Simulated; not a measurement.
# Formation energy of V_S in ZnS

An S vacancy (V_S) in ZnS (F4̄3m), in a supercell of 54 atoms. The energies are r²SCAN results of an electronic-structure code. Zero on the horizontal axis is the valence edge.

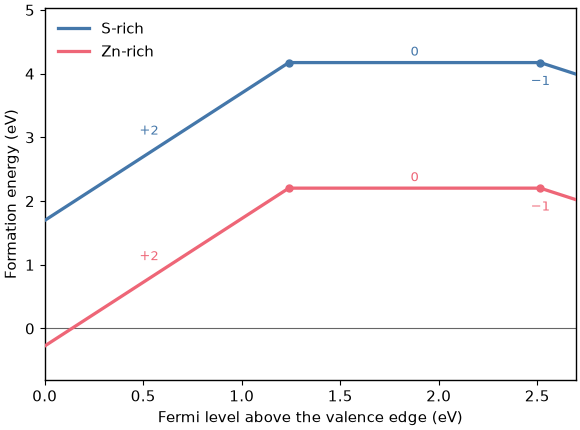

From the valence edge to the conduction edge the lowest charge state goes +2 → 0 → −1. The transition levels are ε(+2/0) = 1.24 eV and ε(0/−1) = 2.52 eV above the valence edge. +1 is never the lowest state: the defect goes from +2 straight to 0, which is called negative-U behaviour. ε(0/−1) lies so close to a band edge that a cell of 54 atoms can't tell it from a shallow level. Going from S-rich to Zn-rich conditions lowers all formation energies by 1.97 eV and leaves the transition levels where they are. Under Zn-rich conditions the energy falls below zero for some positions of the Fermi level, where the crystal would take up the defect by itself. Each limit is set by that element alone; where another compound of these elements is stable, the true range is narrower. Charge states from +2 to −1 were run. Charged states carry corrections for the periodic images and the potential's zero, of up to 0.38 eV. The gap is 2.70 eV in r²SCAN, as a rule still less than the measured one.

Unless a measurement is named, the values are calculated.

Wall times in the study that this comes from, which may hold more runs than are used here, all on 8 threads of Arm Neoverse V2, shared host:

| run | level | formula | atoms | charge | k-mesh | cutoff | runs | wall time |
| --- | --- | --- | --- | --- | --- | --- | --- | --- |
| relaxation of atoms | r2SCAN, spin-polarised | Zn27S26 | 53 | -1 | 1×1×1 | 500 eV | 1 | 9.1 min |
| relaxation of atoms | r2SCAN | Zn27S26 | 53 | 0 | 1×1×1 | 500 eV | 1 | 2.5 min |
| relaxation of atoms | r2SCAN, spin-polarised | Zn27S26 | 53 | +1 | 1×1×1 | 500 eV | 1 | 3.2 min |
| relaxation of atoms | r2SCAN | Zn27S26 | 53 | +2 | 1×1×1 | 500 eV | 1 | 98 s |
| relaxation of atoms and bands | r2SCAN | ZnS | 2 | 0 | 3×3×3 | 500 eV | 1 | 1.6 s |
| SCF and fields at the nuclei, from a saved state | r2SCAN, spin-polarised | Zn27S26 | 53 | -1 | 2×2×2 | 500 eV | 1 | 3.5 min |
| SCF, from a saved state | r2SCAN | Zn27S26 | 53 | 0 | 2×2×2 | 500 eV | 4 | 74 to 83 s each |
| SCF and fields at the nuclei, from a saved state | r2SCAN, spin-polarised | Zn27S26 | 53 | +1 | 2×2×2 | 500 eV | 1 | 3.6 min |
| SCF, from a saved state | r2SCAN | Zn27S26 | 53 | +2 | 2×2×2 | 500 eV | 1 | 93 s |
| SCF and bands | r2SCAN | ZnS | 2 | 0 | 6×6×6 | 500 eV | 1 | 1.4 s |
| place-levels (post-processing) | r2SCAN | Zn27S26 | 53 | 0 | – | – | 1 | 0.37 s |

Each time is that of one step. Some steps read the files of earlier runs, which need not all be listed here.
